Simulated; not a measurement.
# MoH+ (triplet): correlated methods under varied settings

Aim: run MoH+ (triplet) at one geometry under a spread of methods and options, and see what each costs and gives.

Method: the settings change from run to run; program: unnamed code, Gaussian basis.

12 further runs of the same task are left out: 4 for a known fault of the program, 2 that didn't finish, 6 set aside as unsound or not needed.

## 1. The system

The geometry is a PBE0/def2-TZVP stationary point (not a proven minimum) of the parent state, kept for this charge and spin. No spin-orbit coupling is included. Elements past krypton take def2 core potentials.

2 atoms, charge 1, spin multiplicity 3.

Atoms are counted from 1 here; the program's logs count them from 0.

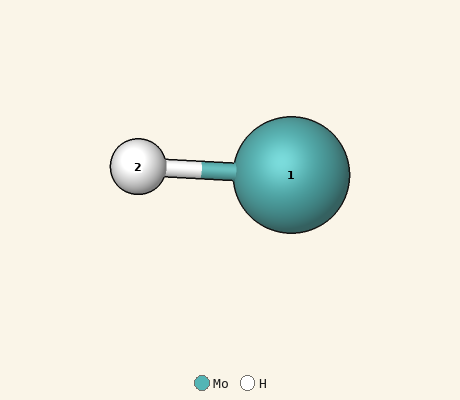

The geometry (molybdenum teal, hydrogen white); atoms are numbered from 1 in the order of the file.

As a file:

```
Mo    0.00000    0.00000    0.00000
H     0.00000    0.00000    1.64640
```

## 2. NEVPT2(6,4)/def2-SVP

in.yaml reads:

```yaml
crystal:
  periodic: [false, false, false]
  atoms:
    - {symbol: Mo, position_ang: [0.000000, 0.000000, 0.000000]}
    - {symbol: H, position_ang: [0.000000, 0.000000, 1.646400]}
basis:
  gaussian: {orbitals: def2-SVP}
total_charge: 1
magnetization: {spin_polarized: false, initial_magnetization: 2}
correlation: {method: sc_nevpt2, electrons: valence, active_space: {window: {electrons: 6, orbitals: 4}, states: [{multiplicity: 3, weights: [1, 1, 0.5]}]}}
scf: {lower_state_search: light}
```

Launch:

```
dft run in.yaml --threads 1 --pin off --events-out ev --progress --plain --max-ram 2393MiB
```

Log, shortened:

```text
Functional definition: HF
  name "HF"
  cite "Fock, Z. Phys. 61, 126 (1930) doi:10.1007/BF01340294"
  parent pbe
[...]
616 factors; integrals over basis functions are off by at most 1.0e-7 eV
[...]
mean field -1843.37764584 eV, -67.7428789985 hartree, gradient 1.0e-6 eV, S^2 2.000000; 22 other end points of the search recorded, 0 dependent functions left out
reference -1843.37764584 eV, -67.7428789985 hartree; 8, 6 occupied and 28, 30 virtual orbitals, 616 factors
state -1843.33080010 eV, -67.7411574493 hartree
state -1842.92978815 eV, -67.7264205318 hartree
state -1842.86947831 eV, -67.7242041862 hartree
state -1843.33080010 eV, -67.7411574493 hartree; corrected -1849.04825003 eV, -67.9512698587 hartree
state -1842.92978815 eV, -67.7264205318 hartree; corrected -1848.71583907 eV, -67.9390539811 hartree
state -1842.86947831 eV, -67.7242041862 hartree; corrected -1848.68346893 eV, -67.9378644005 hartree
Total energy: -1848.84232943 eV, -67.9437024160 hartree
```

Run time: 2 s. Hardware: 1 thread of Arm Neoverse V2, shared host.

From the report: 2 determinants; active occupations (of the averaged states) 2.00, 1.40, 1.40, 1.20.

## 3. MRCISD+Q(4,4)/def2-SVP

in.yaml reads:

```yaml
crystal:
  periodic: [false, false, false]
  atoms:
    - {symbol: Mo, position_ang: [0.000000, 0.000000, 0.000000]}
    - {symbol: H, position_ang: [0.000000, 0.000000, 1.646400]}
basis:
  gaussian: {orbitals: def2-SVP}
total_charge: 1
magnetization: {spin_polarized: false, initial_magnetization: 2}
correlation: {method: fic_mrcisd_q, electrons: outside_noble_gas, active_space: {window: {electrons: 4, orbitals: 4}}}
scf: {lower_state_search: off}
```

The command is unchanged.

Log, shortened:

```text
Functional definition: HF
  name "HF"
  cite "Fock, Z. Phys. 61, 126 (1930) doi:10.1007/BF01340294"
  parent pbe
[...]
380 factors; integrals over basis functions are off by at most 1.4e-3 eV
[...]
mean field -1843.01559125 eV, -67.7295737375 hartree, gradient 9.5e-6 eV, S^2 2.000000; 0 other end points of the search recorded, 0 dependent functions left out
reference -1843.01559125 eV, -67.7295737375 hartree; 8, 6 occupied and 28, 30 virtual orbitals, 380 factors
state -1843.59896440 eV, -67.7510123053 hartree
contracted CI cycle   1: correlation 0.00000000 eV, 0.0000000000 hartree, residual 1.22e1 eV
contracted CI cycle   2: correlation -2.23413047 eV, -0.0821027804 hartree, residual 1.95e0 eV
contracted CI cycle   3: correlation -2.34853492 eV, -0.0863070664 hartree, residual 9.08e-1 eV
contracted CI cycle   4: correlation -2.37342841 eV, -0.0872218854 hartree, residual 3.78e-1 eV
[...]
contracted CI cycle   8: correlation -2.37991705 eV, -0.0874603383 hartree, residual 2.37e-2 eV
contracted CI cycle   9: correlation -2.37994569 eV, -0.0874613908 hartree, residual 1.71e-2 eV
contracted CI cycle  10: correlation -2.37995819 eV, -0.0874618502 hartree, residual 1.11e-2 eV
contracted CI cycle  11: correlation -2.37996611 eV, -0.0874621414 hartree, residual 1.05e-2 eV
contracted CI cycle  12: correlation -2.37997278 eV, -0.0874623866 hartree, residual 7.15e-3 eV
contracted CI cycle  13: correlation -2.37997473 eV, -0.0874624583 hartree, residual 3.19e-3 eV
contracted CI cycle  14: correlation -2.37997506 eV, -0.0874624701 hartree, residual 1.33e-3 eV
contracted CI cycle  15: correlation -2.37997512 eV, -0.0874624724 hartree, residual 5.75e-4 eV
state -1843.59896440 eV, -67.7510123053 hartree; corrected -1846.15238704 eV, -67.8448488567 hartree
Total energy: -1846.15238704 eV, -67.8448488567 hartree
Checks for a lower state left out: stability, starts, cluster_reference, orbital_swaps, neighbouring_geometries, increment
```

Run time: 0.57 s. Hardware: 1 thread of Arm Neoverse V2, shared host.

From the report: 10 determinants; active occupations 1.89, 1.00, 1.00, 0.11.

## 4. CASSCF(2,3)/def2-SVPD

in.yaml reads:

```yaml
crystal:
  periodic: [false, false, false]
  atoms:
    - {symbol: Mo, position_ang: [0.000000, 0.000000, 0.000000]}
    - {symbol: H, position_ang: [0.000000, 0.000000, 1.646400]}
basis:
  gaussian: {orbitals: def2-SVPD, fitting: {mean_field: def2-universal-jkfit}}
total_charge: 1
magnetization: {spin_polarized: false, initial_magnetization: 2}
correlation: {active_space: {window: {electrons: 2, orbitals: 3}, states: [{multiplicity: 3, weights: [0.5, 1, 1]}], root: 1}}
accuracy: high
scf: {lower_state_search: off}
```

The command is unchanged.

Log, shortened:

```text
Functional definition: HF
  name "HF"
  cite "Fock, Z. Phys. 61, 126 (1930) doi:10.1007/BF01340294"
  parent pbe
[...]
273 factors; integrals over basis functions are off by at most 2.8e-1 eV
[...]
mean field -1843.02258149 eV, -67.7298306240 hartree, gradient 1.5e-8 eV, S^2 2.000000; 0 other end points of the search recorded, 0 dependent functions left out
reference -1843.02258149 eV, -67.7298306240 hartree; 8, 6 occupied and 34, 36 virtual orbitals, 273 factors
state -1842.92971763 eV, -67.7264179403 hartree
state -1842.91442663 eV, -67.7258560063 hartree
state -1842.91269336 eV, -67.7257923099 hartree
an earlier search ended where averaged states of different weights were degenerate, so these states were given the mean of their weights and the orbitals were optimised with it; in the result, neighbours among these states lie up to 1.5e-2 eV apart
Total energy: -1842.91442663 eV, -67.7258560063 hartree
Checks for a lower state left out: stability, starts, cluster_reference, orbital_swaps, neighbouring_geometries, increment
```

Wall time 0.87 s (1 thread of Arm Neoverse V2, shared host).

From the report: 9 determinants; active occupations (of the averaged states) 0.70, 0.70, 0.60.

## 5. CASSCF(2,4)/def2-mTZVP

in.yaml reads:

```yaml
crystal:
  periodic: [false, false, false]
  atoms:
    - {symbol: Mo, position_ang: [0.000000, 0.000000, 0.000000]}
    - {symbol: H, position_ang: [0.000000, 0.000000, 1.646400]}
basis:
  gaussian: {orbitals: def2-mTZVP}
total_charge: 1
magnetization: {spin_polarized: false, initial_magnetization: 2}
correlation: {active_space: {window: {electrons: 2, orbitals: 4}, states: [{multiplicity: 3, weights: [1, 0.5, 1]}], root: 0}}
accuracy: high
output: {forces: true}
```

Same command.

Log, shortened:

```text
Functional definition: HF
  name "HF"
  cite "Fock, Z. Phys. 61, 126 (1930) doi:10.1007/BF01340294"
  parent pbe
[...]
753 factors; integrals over basis functions are off by at most 3.0e-9 eV
[...]
mean field -1843.71726287 eV, -67.7553596938 hartree, gradient 8.2e-8 eV, S^2 2.000000; 21 other end points of the search recorded, 0 dependent functions left out
reference -1843.71726287 eV, -67.7553596938 hartree; 8, 6 occupied and 28, 30 virtual orbitals, 753 factors
state -1843.44546004 eV, -67.7453711243 hartree
state -1843.34157791 eV, -67.7415535266 hartree
state -1843.20315312 eV, -67.7364665092 hartree
an earlier search ended where averaged states of different weights were degenerate, so these states were given the mean of their weights and the orbitals were optimised with it; in the result, neighbours among these states lie up to 1.4e-1 eV apart
[...]
Total energy: -1843.44546004 eV, -67.7453711243 hartree
Atom 0 at     0.000000     0.000000     0.000000 Å, force     0.000000     0.000000    -1.085061 eV/Å
Atom 1 at     0.000000     0.000000     1.646400 Å, force    -0.000000    -0.000000     1.085061 eV/Å
Dipole moment:     0.052151     0.052316    -0.613139 e Å
```

It took 3.6 s on 1 thread of Arm Neoverse V2, shared host.

From the report: 16 determinants; active occupations (of the averaged states) 0.70, 0.69, 0.59, 0.02.

## 6. BCCD on ROHF/def2-TZVP

in.yaml reads:

```yaml
crystal:
  periodic: [false, false, false]
  atoms:
    - {symbol: Mo, position_ang: [0.000000, 0.000000, 0.000000]}
    - {symbol: H, position_ang: [0.000000, 0.000000, 1.646400]}
basis:
  gaussian: {orbitals: def2-TZVP}
total_charge: 1
magnetization: {spin_polarized: false, initial_magnetization: 2}
correlation: {method: bccd, electrons: all, diis_vectors: 12}
```

Same command.

Log, shortened:

```text
Functional definition: HF
  name "HF"
  cite "Fock, Z. Phys. 61, 126 (1930) doi:10.1007/BF01340294"
  parent pbe
[...]
407 factors; integrals over basis functions are off by at most 1.1e-3 eV
[...]
mean field -1843.94796962 eV, -67.7638380107 hartree, gradient 2.2e-6 eV, S^2 2.000000; 34 other end points of the search recorded, 0 dependent functions left out
[...]
determinant -1843.94796962 eV, -67.7638380107 hartree, with singles and doubles -1852.31373324 eV, -68.0712741534 hartree
determinant -1843.58433076 eV, -67.7504745292 hartree, with singles and doubles -1851.98992817 eV, -68.0593745365 hartree
determinant -1843.56755936 eV, -67.7498581917 hartree, with singles and doubles -1852.03202287 eV, -68.0609214883 hartree
determinant -1843.52616615 eV, -67.7483370190 hartree, with singles and doubles -1851.95110092 eV, -68.0579476611 hartree
[...]
determinant -1843.58433076 eV, -67.7504745292 hartree, with singles and doubles -1852.00360525 eV, -68.0598771599 hartree
determinant -1843.56755936 eV, -67.7498581917 hartree, with singles and doubles -1852.04467686 eV, -68.0613865137 hartree
determinant -1843.52616615 eV, -67.7483370190 hartree, with singles and doubles -1851.96548507 eV, -68.0584762690 hartree
determinant -1843.30839504 eV, -67.7403340784 hartree, with singles and doubles -1851.82766152 eV, -68.0534113468 hartree
determinant -1843.28935589 eV, -67.7396344024 hartree, with singles and doubles -1851.84433758 eV, -68.0540241809 hartree
unrestricted determinant -1844.90457920 eV, -67.7989927642 hartree, S^2 3.0260
reference -1843.94796962 eV, -67.7638380107 hartree; 8, 6 occupied and 38, 40 virtual orbitals, 407 factors
second order -7.81192475 eV of doubles, -0.09543340 eV of singles
cycle   1  -8.36249890 eV  change    1.0e-2 eV  update   9.0e-3
[...]
cycle  11  -8.36342877 eV  change   -2.5e-6 eV  update   1.5e-5
Total energy: -1852.31139839 eV, -68.0711883490 hartree
```

It took 18 s on 1 thread of Arm Neoverse V2, shared host.

From the report: correlation -8.3634 eV; largest double amplitude 0.08.

## 7. All runs side by side

Where basis and cores are those of an earlier FCI/def2-SVP run (-1846.2276 eV), and the state is the same kind, the miss against it is given.

```csv
level,correlated,functions,energy (eV),from FCI (meV),time
"NEVPT2(6,4)/def2-SVP (mean of several states)",valence,36,-1848.8423,,2 s
"MRCISD+Q(4,4)/def2-SVP",outside noble gas,36,-1846.1524,75.2,0.57 s
"CASSCF(2,3)/def2-SVPD (excited root 1 of an average)",,42,-1842.9144,,0.87 s
"CASSCF(2,4)/def2-mTZVP (lowest root of an average)",,36,-1843.4455,,3.6 s
BCCD on ROHF/def2-TZVP,all,46,-1852.3114,,18 s
```

## 8. What came out

| quantity | value |
| --- | --- |
| runs | 5 |
| quickest | MRCISD+Q(4,4)/def2-SVP, 0.57 s |
| slowest | BCCD on ROHF/def2-TZVP, 18 s |

Total energies in different bases, with other cores or another treatment of relativity can't be set against each other. BCCD on ROHF/def2-TZVP took 32 times as long as MRCISD+Q(4,4)/def2-SVP; the jobs differ in more than the method.
